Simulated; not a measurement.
# Charge state +1 of Bi_Si in SiC (F-43m)

How does the lattice of SiC (F-43m) respond to Bi_Si at charge +1, and which states lie at the filling edge? The model is a cell of 54 host atoms with 1 Si taken out and 1 Bi put in.

Main program and level: unnamed code; plane-wave PAW DFT, r2SCAN; relaxation and single points of a defect supercell at fixed charge in a uniform background.

## Step 1: The structure

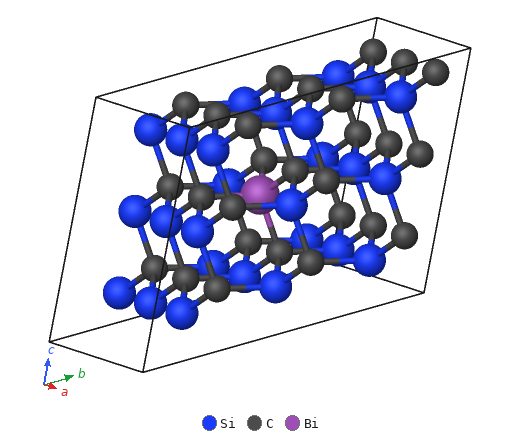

The starting structure, seen slightly off an axis (silicon blue, carbon dark grey, bismuth purple).

The cell holds 54 atoms: 26 Si, 27 C and 1 Bi. Its edges and angles: a = 9.242 Å, b = 9.242 Å, c = 9.242 Å, α = 60.0°, β = 60.0°, γ = 60.0°. It derives from SiC (space group F-43m). Nearest the centre at fractional (0.333, 0.667, 0.667): Bi35 at 0.00 Å, C30 at 1.89 Å, C34 at 1.89 Å, C36 at 1.89 Å, C18 at 1.89 Å, Si25 at 3.08 Å, Si23 at 3.08 Å, Si13 at 3.08 Å. The cell carries charge +1.

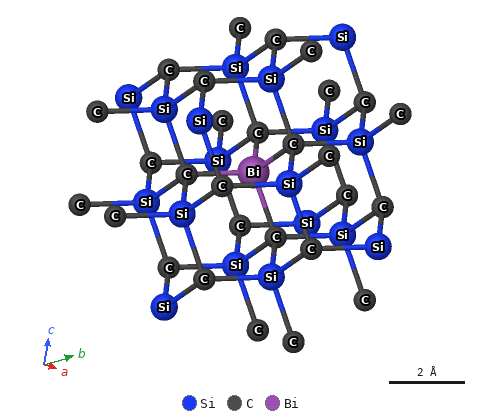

The atoms within 5 Å of the centre.

Screening for the image-charge correction: ε∞ = 7.06, ε0 = 10.43, computed on the host (DFPT, PBEsol, on the r2SCAN cell), and a cell off the functional's own equilibrium shifts the ionic part.

The cell's shortest repeat is 9.2 Å.

## Step 2: Relaxation, r2SCAN

Random displacements of about 0.05 Å break the site symmetry at the start, so that the relaxation can reach a distorted minimum if there is one. Forces are taken on a 2×2×2 shifted mesh. The cell holds 1 electron fewer than the neutral one, with a uniform background that keeps it neutral on the whole.

qp1.relax/input.yaml

```yaml
crystal:
  lattice:
    - [0.0, 6.53488873, 6.53488873]
    - [6.53488873, 0.0, 6.53488873]
    - [6.53488873, 6.53488873, 0.0]
  atoms:
    - { symbol: Si, position: [0.0, 0.0, 0.0] }
    - { symbol: C, position: [0.08333333, 0.08333333, 0.08333333] }
    - { symbol: Si, position: [0.0, 0.0, 0.33333333] }
    - { symbol: C, position: [0.08333333, 0.08333333, 0.41666667] }
    - { symbol: Si, position: [0.0, 0.0, 0.66666667] }
    - { symbol: C, position: [0.08333333, 0.08333333, 0.75] }
    - { symbol: Si, position: [0.0, 0.33333333, 0.0] }
    - { symbol: C, position: [0.08333333, 0.41666667, 0.08333333] }
    - { symbol: Si, position: [0.0, 0.33333333, 0.33333333] }
    - { symbol: C, position: [0.08333333, 0.41666667, 0.41666667] }
    - { symbol: Si, position: [0.0, 0.33333333, 0.66666667] }
    - { symbol: C, position: [0.08333333, 0.41666667, 0.75] }
    - { symbol: Si, position: [0.0, 0.66666667, 0.0] }
    - { symbol: C, position: [0.08333333, 0.75, 0.08333333] }
    - { symbol: Si, position: [0.0, 0.66666667, 0.33333333] }
    - { symbol: C, position: [0.08333333, 0.75, 0.41666667] }
    - { symbol: Si, position: [0.0, 0.66666667, 0.66666667] }
    - { symbol: C, position: [0.08333333, 0.75, 0.75] }
    - { symbol: Si, position: [0.33333333, 0.0, 0.0] }
    - { symbol: C, position: [0.41666667, 0.08333333, 0.08333333] }
    - { symbol: Si, position: [0.33333333, 0.0, 0.33333333] }
    - { symbol: C, position: [0.41666667, 0.08333333, 0.41666667] }
    - { symbol: Si, position: [0.33333333, 0.0, 0.66666667] }
    - { symbol: C, position: [0.41666667, 0.08333333, 0.75] }
    - { symbol: Si, position: [0.33333333, 0.33333333, 0.0] }
    - { symbol: C, position: [0.41666667, 0.41666667, 0.08333333] }
    - { symbol: Si, position: [0.33333333, 0.33333333, 0.33333333] }
    - { symbol: C, position: [0.41666667, 0.41666667, 0.41666667] }
    - { symbol: Si, position: [0.33333333, 0.33333333, 0.66666667] }
    - { symbol: C, position: [0.41666667, 0.41666667, 0.75] }
    - { symbol: Si, position: [0.33333333, 0.66666667, 0.0] }
    - { symbol: C, position: [0.41666667, 0.75, 0.08333333] }
    - { symbol: Si, position: [0.33333333, 0.66666667, 0.33333333] }
    - { symbol: C, position: [0.41666667, 0.75, 0.41666667] }
    - { symbol: Bi, position: [0.33333333, 0.66666667, 0.66666667] }
    - { symbol: C, position: [0.41666667, 0.75, 0.75] }
    - { symbol: Si, position: [0.66666667, 0.0, 0.0] }
    - { symbol: C, position: [0.75, 0.08333333, 0.08333333] }
    - { symbol: Si, position: [0.66666667, 0.0, 0.33333333] }
    - { symbol: C, position: [0.75, 0.08333333, 0.41666667] }
    - { symbol: Si, position: [0.66666667, 0.0, 0.66666667] }
    - { symbol: C, position: [0.75, 0.08333333, 0.75] }
    - { symbol: Si, position: [0.66666667, 0.33333333, 0.0] }
    - { symbol: C, position: [0.75, 0.41666667, 0.08333333] }
    - { symbol: Si, position: [0.66666667, 0.33333333, 0.33333333] }
    - { symbol: C, position: [0.75, 0.41666667, 0.41666667] }
    - { symbol: Si, position: [0.66666667, 0.33333333, 0.66666667] }
    - { symbol: C, position: [0.75, 0.41666667, 0.75] }
    - { symbol: Si, position: [0.66666667, 0.66666667, 0.0] }
    - { symbol: C, position: [0.75, 0.75, 0.08333333] }
    - { symbol: Si, position: [0.66666667, 0.66666667, 0.33333333] }
    - { symbol: C, position: [0.75, 0.75, 0.41666667] }
    - { symbol: Si, position: [0.66666667, 0.66666667, 0.66666667] }
    - { symbol: C, position: [0.75, 0.75, 0.75] }
  host:
    repeats: [3, 3, 3]
    atoms:
      - { symbol: Si, position: [0.0, 0.0, 0.0] }
      - { symbol: C, position: [0.25, 0.25, 0.25] }
total_charge: 1
basis:
  ecutwfc: 500
  xc_grid: 2
hamiltonian:
  xc: r2scan
  pseudopotentials: { kind: paw, paw: { folder: soft_1 } }
kpoints:
  mp_grid: { grid: [2, 2, 2], shift: [0.5, 0.5, 0.5] }
scf:
  occupations: { method: fixed }
  max_iter: 100
output:
  forces: true
  charged_corrections:
    epsilon: 7.06
    static_epsilon: 10.43
    defect_position: [0.333333, 0.666667, 0.666667]
relax:
  f_tol: 0.02
  max_steps: 80
  random_displacement: { amplitude: 0.05, seed: 7299 }
checkpoint:
  write: "../qp1.relax.run"
  compress: false
  write_wavefunctions: true
  write_every: 100000
```

Run with:

```sh
$ dft run input.yaml --threads 4 --pin off --max-ram 7536MiB --backend cpu --events-out ev --progress --plain --runs-dir out
```

Numbers of over 12 decimals in the logs are rounded to 6 here.

The log of the run:

```text
[... repeated set-up lines and file paths are left out, and long positions are rounded to six places ...]
Engine: dft, aarch64-unknown-linux-gnu
Pseudopotentials: kind: paw
Pseudopotential: Si, paw, valence charge 4, recommended cutoff 500 eV (meta_gga), soft_1/Si.paw
Pseudopotential: C, paw, valence charge 4, recommended cutoff 500 eV (meta_gga), soft_1/C.paw
Pseudopotential: Bi, paw, valence charge 15, recommended cutoff 500 eV (meta_gga), soft_1/Bi.paw
Functional definition: r2SCAN
  parameter k0 = 0.174
  parameter k1 = 0.065
  parameter a1 = 4.9479
  exchange = r2scan_x(k0 = k0, k1 = k1, a1 = a1)
  correlation = r2scan_c
Crystal: 54 atoms, lattice volume = 558.142 Å³
Basis set: ecut = 500 eV, 14163 PW (Γ), exchange–correlation on 144×144×144 points (8 copies of the dense FFT grid, shifted against one another)
Bands: 167, of which v1, the nominal top of the filled ones, is band 113 counted from 1 (112 counted from 0)
Symmetry: 1 space group operations
k-points: 4 of 8 (time reversal used)
Non-local potential: Si, projectors of the file, l = 0: 2, l = 1: 2, l = 2: 1
Non-local potential: C, projectors of the file, l = 0: 2, l = 1: 2, l = 2: 1
Non-local potential: Bi, projectors of the file, l = 0: 2, l = 1: 2, l = 2: 2, l = 3: 1
PAW form: soft (Blöchl's): semilocal exchange-correlation on the pseudo side does not see the compensation charge
PAW frozen core: Si, regenerated for the run's functional (the file was generated under x = pbe(κ = 0.804, μ = 0.219515), c = pbe(β = 0.066725))
PAW frozen core: C, regenerated for the run's functional (the file was generated under x = pbe(κ = 0.804, μ = 0.219515), c = pbe(β = 0.066725))
PAW frozen core: Bi, regenerated for the run's functional (the file was generated under x = pbe(κ = 0.804, μ = 0.219515), c = pbe(β = 0.066725))
PAW one-centre angular grid: Si, 302 points (default); XC on 160 Gauss nodes
PAW one-centre angular grid: C, 302 points (default); XC on 219 of its mesh's 2255 points in the sphere
PAW one-centre angular grid: Bi, 590 points (default); XC on 160 Gauss nodes
Initial density: superposition of atomic densities (chi_scale 0.1, normalization cell, long waves kept (reshape's long-wave potential 0.03 eV rms))
Initial wavefunctions: pseudopotential atomic-orbital guess
Functional: x = r2scan, c = r2scan; τ floored in thin density (d = 2e-4 eV/Å³)
SCF iter   1: F=—  HF=-35871.669949 eV  |F-HF|=—  |Δ(HF+E_count)|=         —  Δρ=1.37e-1  dr2=1.29e2  dr2_τ=1.46e1  ethr=3.10e-3  ⟨swp⟩=5.0  Hψ=2317  notcnv=0  defer=203
preconditioner: auto → Resta (q_TF=auto, 2.347 Å⁻¹)  ε∞=3.7  [insulator: Δε(μ)=3.618 eV  Ē_g=14.369 eV  n_scr=112 (ndim 8)  ℏωp=23.6 eV  f_vac=0.000  ε∞_Penn≈3.7]
SCF iter   2: F=—  HF=-35838.611170 eV  |F-HF|=—  |Δ(HF+E_count)|=    3.31e1  Δρ=5.00e-2  dr2=1.32e1  dr2_τ=1.50e0  ethr=3.10e-3  ⟨swp⟩=4.0  Hψ=1673  notcnv=0  defer=196
SCF iter   3: F=—  HF=-35839.392471 eV  |F-HF|=—  |Δ(HF+E_count)|=   7.81e-1  Δρ=1.88e-2  dr2=1.33e0  dr2_τ=4.62e-2  ethr=3.10e-3  ⟨swp⟩=2.0  Hψ=901  notcnv=0  defer=204
SCF iter   4: F=—  HF=-35839.655561 eV  |F-HF|=—  |Δ(HF+E_count)|=   2.63e-1  Δρ=2.02e-3  dr2=1.74e-2  dr2_τ=1.90e-3  ethr=5.87e-4  ⟨swp⟩=3.0  Hψ=943  notcnv=0  defer=204
SCF iter   5: F=—  HF=-35839.655043 eV  |F-HF|=—  |Δ(HF+E_count)|=   5.18e-4  Δρ=4.66e-4  dr2=1.51e-3  dr2_τ=1.74e-4  ethr=7.68e-6  ⟨swp⟩=3.8  Hψ=1281  notcnv=0  defer=208
SCF iter   6: F=—  HF=-35839.654675 eV  |F-HF|=—  |Δ(HF+E_count)|=   3.69e-4  Δρ=1.52e-4  dr2=1.30e-4  dr2_τ=1.30e-5  ethr=6.67e-7  ⟨swp⟩=2.0  Hψ=976  notcnv=0  defer=208
SCF iter   7: F=-35839.654664 eV  HF=-35839.654663 eV  |F-HF|=6.53e-7  |Δ(HF+E_count)|=   1.11e-5  Δρ=2.95e-5  dr2=3.44e-6  dr2_τ=2.66e-7  ethr=4.42e-9  ⟨swp⟩=4.0  Hψ=2773  notcnv=0
SCF 1 converged in 7 iterations: F = -35839.654664 eV  dr2 = 3.44e-6
  greatest PAW one-centre occupation: 0.988 electrons in one spin orbital (limit 2), on the Bi atom at site 34 (counted from 0), in its partial waves of l = 2
relax step   1: F+E_penalty+E_count = -35839.65466412 eV  Δ(F+E_penalty+E_count) = +0.000e0 eV  max|allowed force component| = 7.126e0 eV/Å  Δτ_max = 0.0000 Å  (7 SCF iters, dr2 threshold 1.00e-5 eV, accepted)
[... the SCF cycles and remarks between the steps are left out from here to the last step ...]
relax step   2: F+E_penalty+E_count = -35844.88751184 eV  Δ(F+E_penalty+E_count) = -5.233e0 eV  max|allowed force component| = 1.541e0 eV/Å  Δτ_max = 0.1958 Å  (6 SCF iters, dr2 threshold 1.00e-4 eV, accepted)
relax step   3: F+E_penalty+E_count = -35845.56961654 eV  Δ(F+E_penalty+E_count) = -6.821e-1 eV  max|allowed force component| = 1.767e-1 eV/Å  Δτ_max = 0.0726 Å  (5 SCF iters, dr2 threshold 1.00e-4 eV, accepted)
relax step   4: F+E_penalty+E_count = -35845.57613204 eV  Δ(F+E_penalty+E_count) = -6.516e-3 eV  max|allowed force component| = 2.133e-2 eV/Å  Δτ_max = 0.0080 Å  (5 SCF iters, dr2 threshold 1.95e-6 eV, accepted)
relax step   5: F+E_penalty+E_count = -35845.57581039 eV  Δ(F+E_penalty+E_count) = +3.217e-4 eV  max|allowed force component| = 5.463e-2 eV/Å  Δτ_max = 0.0072 Å  (5 SCF iters, rejected (line search))
SCF iter   1: F=—  HF=-35845.576249 eV  |F-HF|=—  |Δ(HF+E_count)|=         —  Δρ=3.07e-4  dr2=4.88e-4  dr2_τ=8.33e-4  ethr=2.28e-6  ⟨swp⟩=5.0  Hψ=1342  notcnv=0  defer=207
SCF iter   2: F=—  HF=-35845.576462 eV  |F-HF|=—  |Δ(HF+E_count)|=   2.13e-4  Δρ=1.49e-4  dr2=1.10e-4  dr2_τ=3.15e-6  ethr=2.16e-7  ⟨swp⟩=2.0  Hψ=1146  notcnv=0  defer=207
SCF iter   3: F=—  HF=-35845.576434 eV  |F-HF|=—  |Δ(HF+E_count)|=   2.75e-5  Δρ=3.48e-5  dr2=5.64e-6  dr2_τ=1.22e-6  ethr=4.86e-8  ⟨swp⟩=2.0  Hψ=908  notcnv=0  defer=200
SCF iter   4: F=—  HF=-35845.576214 eV  |F-HF|=—  |Δ(HF+E_count)|=   2.20e-4  Δρ=1.16e-5  dr2=4.59e-7  dr2_τ=1.49e-8  ethr=2.50e-9  ⟨swp⟩=2.0  Hψ=929  notcnv=0  defer=192
SCF iter   5: F=-35845.576215 eV  HF=-35845.576215 eV  |F-HF|=1.82e-8  |Δ(HF+E_count)|=   2.28e-7  Δρ=2.58e-6  dr2=4.07e-8  dr2_τ=4.50e-9  ethr=4.42e-11  ⟨swp⟩=5.0  Hψ=2342  notcnv=0
SCF 6 converged in 5 iterations: F = -35845.576215 eV  dr2 = 4.07e-8
relax step   6: F+E_penalty+E_count = -35845.57621451 eV  Δ(F+E_penalty+E_count) = -8.247e-5 eV  max|allowed force component| = 5.718e-3 eV/Å  Δτ_max = 0.0017 Å  (5 SCF iters, accepted)
NSCF: frozen V_eff on 4 k-points
the band table was solved once a step of the walk had ended and its energy, with any forces and stress, was formed, with the checks that follow a solve (3871 applications of the Hamiltonian). They found nothing against the state; [...]
iter 1 solved again at ethr=1.80e-11 eV; its pass at ethr=3.10e-3 eV (dr2=4.08e-8 eV) is discarded
SCF iter   1: F=—  HF=-35845.576215 eV  |F-HF|=—  |Δ(HF+E_count)|=         —  Δρ=2.58e-6  dr2=4.07e-8  dr2_τ=4.50e-9  ethr=1.80e-11  ⟨swp⟩=1.0  Hψ=1868  notcnv=0
SCF iter   2: F=-35845.576215 eV  HF=-35845.576215 eV  |F-HF|=7.13e-10  |Δ(HF+E_count)|=   4.59e-9  Δρ=1.26e-6  dr2=7.43e-9  dr2_τ=2.41e-10  ethr=1.80e-11  ⟨swp⟩=4.0  Hψ=1710  notcnv=0
SCF 7 converged in 2 iterations: F = -35845.576215 eV  dr2 = 7.43e-9
NSCF: frozen V_eff on 4 k-points
the band table was solved once a step of the walk had ended and its energy, with any forces and stress, was formed, with the checks that follow a solve (2513 applications of the Hamiltonian). They found nothing against the state; [...]
SCF converged after 2 iterations
Free energy (F): -35845.576215 eV
Harris-Foulkes:  -35845.576215 eV  (|F-HF|=7.13e-10)
Internal energy: -35845.576215 eV  (E = F + TS)
E sigma→0 (E₀):  -35845.576215 eV
Fermi energy:    9.760309 eV
--- Per-component energies (eV) ---
  E_band       = 643.416625
  E_kinetic    = 3829.289663
  E_local      = -4076.312904  (includes V_loc(G=0)·N_el)
  E_nonlocal   = 1578.913841
  E_hartree    = 1491.226473
  E_xc         = -2820.367027
  E_vxc        = -3261.478107  (∫ρ·V_xc dr)
  E_paw        = -26913.915104  (= ΣΔE_a)
  E_vpaw       = -563.458217  (= ΣTr[D̂ρ^β])
  E_aug_tail   = 0.000509  (compensation charges beyond the density's cutoff)
  E_vtau       = 154.008882  (kinetic-family band-sum trace: ∫τ·v_τ [+ j·A + Jᵃ·Aᵃ] dr)
  E_ewald      = -8932.630872
  E_core_change = -1.780794  (= ΣΔE_core)
  E_smearing   = -0.000000  (= −TS)
  E_closure    = 0.000000  (closes the sum)
  E_deformation_potential = 18.549750  (in the stress; not in F)
  Σ components = -35845.576215   (vs F -35845.576215, Δ=0.00e0)
--- Forces (eV/Å), atoms counted from 1 ---
  atom   1  Si    -0.00059890    -0.00010045    -0.00026268
  atom   2  C      0.00003661     0.00041022    -0.00020601
  [... 2 atoms left out ...]
  atom   5  Si     0.00061455    -0.00064239     0.00037254
  [... 7 atoms left out ...]
  atom  13  Si     0.00140197     0.00043849    -0.00037600
  [... 4 atoms left out ...]
  atom  18  C     -0.00083373     0.00141130     0.00071684
  [... 4 atoms left out ...]
  atom  23  Si    -0.00143584     0.00117026    -0.00022802
  [... 6 atoms left out ...]
  atom  30  C      0.00080847    -0.00042802    -0.00100023
  atom  31  Si    -0.00147044    -0.00071422     0.00119961
  [... 2 atoms left out ...]
  atom  34  C      0.00093500    -0.00058999    -0.00074514
  atom  35  Bi     0.00227887     0.00458798     0.00571271
  atom  36  C      0.00032070    -0.00101667    -0.00118134
  [... 16 atoms left out ...]
  atom  53  Si     0.00062947    -0.00138864    -0.00078022
  [... 1 atom left out ...]
  max |Σ_I F_I| component: 1.78e-3 eV/Å
--- Charged-cell corrections in eV (Makov–Payne, q = +1.000 e, ε = 10.430) ---
  F (periodic)     = -35845.576215  (uncorrected; the corrections below are reported, never added to it)
  E_corr1          = +0.242156  (monopole, q²α_M/2εL)
  F Makov-Payne    = -35845.334058  (F + E_corr1; no measured alignment; for a localised charge, not one spread in a band: unchecked)
  no potential alignment in this run, which stands beside a crystal: run the host's input off dft write-host-input, and read the two finished runs by dft place-levels (neither reads a slab, a wire or a sheet, whose cell leaves a vacuum)
--- Band table (eV) ---
  k-point 0: bands = ["-13.7415", "-13.7415", "-13.7412", "-13.5337", [... 159 left out ...] "18.4203", "18.4204", "18.7765", "18.8818"]
  k-point 1: bands = ["-13.7415", "-13.7415", "-13.7412", "-13.5337", [... 159 left out ...] "18.4165", "18.4935", "18.5131", "18.7233"]
  [... further k-points left out ...]
--- Relaxed structure (6 steps of the walk, 5 accepted, 0 SCFs on fresh bases) ---
  F+E_penalty+E_count = -35845.57621451 eV   max|allowed force component| = 5.718e-3 eV/Å
  atoms:
    - { symbol: Si, position: [-0.000407, 0.000556, 6.939617770356993e-5] }
    - { symbol: C, position: [0.083312, 0.083573, 0.083083] }
    [... 2 atoms left out ...]
    - { symbol: Si, position: [-0.005691, 0.006202, 0.666217] }
    [... 7 atoms left out ...]
    - { symbol: Si, position: [-0.005688, 0.666701, 0.005713] }
    [... 4 atoms left out ...]
    - { symbol: C, position: [0.052696, 0.760359, 0.759869] }
    [... 4 atoms left out ...]
    - { symbol: Si, position: [0.333008, 0.006378, 0.666212] }
    [... 6 atoms left out ...]
    - { symbol: C, position: [0.426666, 0.386414, 0.759858] }
    - { symbol: Si, position: [0.333010, 0.666698, 0.005893] }
    [... 2 atoms left out ...]
    - { symbol: C, position: [0.426664, 0.760345, 0.385926] }
    - { symbol: Bi, position: [0.333326, 0.667046, 0.666564] }
    - { symbol: C, position: [0.426972, 0.760652, 0.760166] }
    [... 16 atoms left out ...]
    - { symbol: Si, position: [0.672693, 0.666696, 0.666211] }
    [... 1 atom left out ...]
```

It took 4.2 min on 4 threads of Arm Neoverse N1, shared host; peak memory 2.8 GiB.

The steps of the relaxation:

```tsv
step	energy less that of the first step (eV)	largest force component (eV/Å)
1	0.0000	7.1262
2	-5.2328	1.5407
3	-5.9150	0.1767
4	-5.9215	0.0213
5	-5.9211	0.0546
6	-5.9216	0.0057
```

Relaxation step 5 was tried and not accepted.

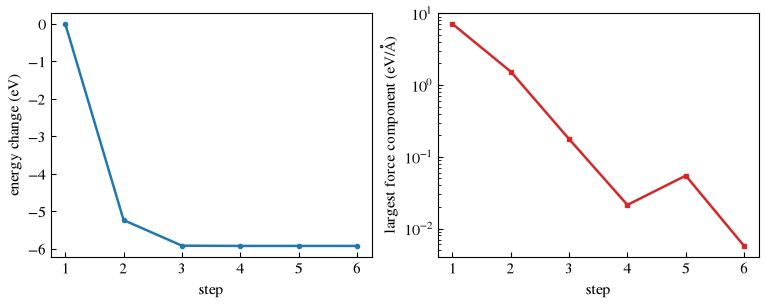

Energy and largest force along the relaxation.

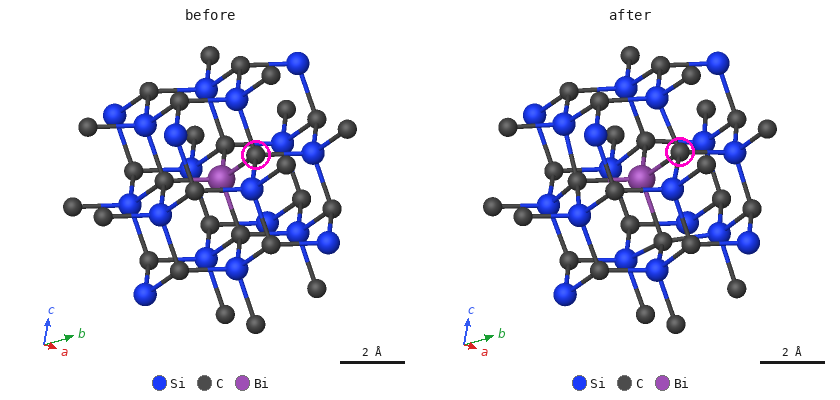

Before and after: the atoms that start within 5 Å of the centre. C36, which moves most, is ringed if it is among them.

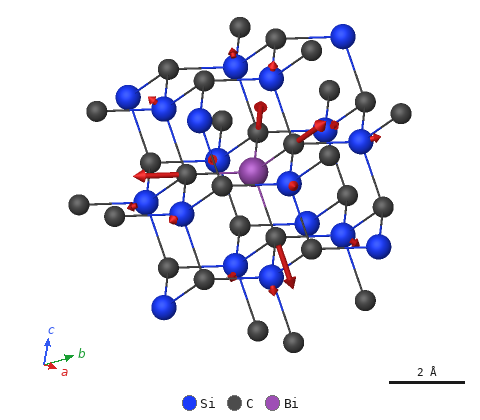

Displacements in the relaxation from the typed sites near the centre, exaggerated, the mean shift taken out; the longest in the cell stands for 0.24 Å.

The atoms that moved most (Å, from the sites as typed, ahead of the random displacement, the mean shift of all atoms taken out):

```tsv
atom	dx	dy	dz	length
C36	0.136	0.136	0.136	0.235
C18	0.132	-0.134	-0.134	0.230
C34	-0.133	-0.133	0.132	0.230
C30	-0.133	0.132	-0.133	0.230
Si31	0.039	0.039	-0.003	0.055
Si53	-0.003	0.039	0.039	0.055
Si23	0.039	-0.003	0.038	0.055
Si5	0.037	-0.038	0.002	0.053
```

The largest force component ends at 0.0057 eV/Å, within the tolerance of 0.02 eV/Å. The energy fell by 5.92 eV, counted from the randomly displaced start.

Neighbours of Bi35 at the end:

```tsv
atom	distance (Å)
C18	2.118
C30	2.118
C34	2.118
C36	2.119
Si23	3.133
Si31	3.133
Si53	3.133
Si13	3.134
Si5	3.134
Si25	3.134
Si21	3.134
Si47	3.134
Si51	3.134
Si17	3.136
Si29	3.136
Si33	3.136
```

(Continued in part 2 of 2.)

[Logs are printed without paths, hosts, clocks, repeated set-up lines and the standing remarks that a program may print on its own settings, such as how far it seeks lower states.]

[Hosts, paths, dates, database ids (printed as entryN), source tags and the programs' standing remarks are cut or masked in the printed files.]

[A defect's name tells the site on which it was built; relaxed atoms can leave that site.]

[For some hosts the program warned that the k-mesh of the response run may be too coarse for force constants and the static dielectric constant; such warnings are not shown here.]
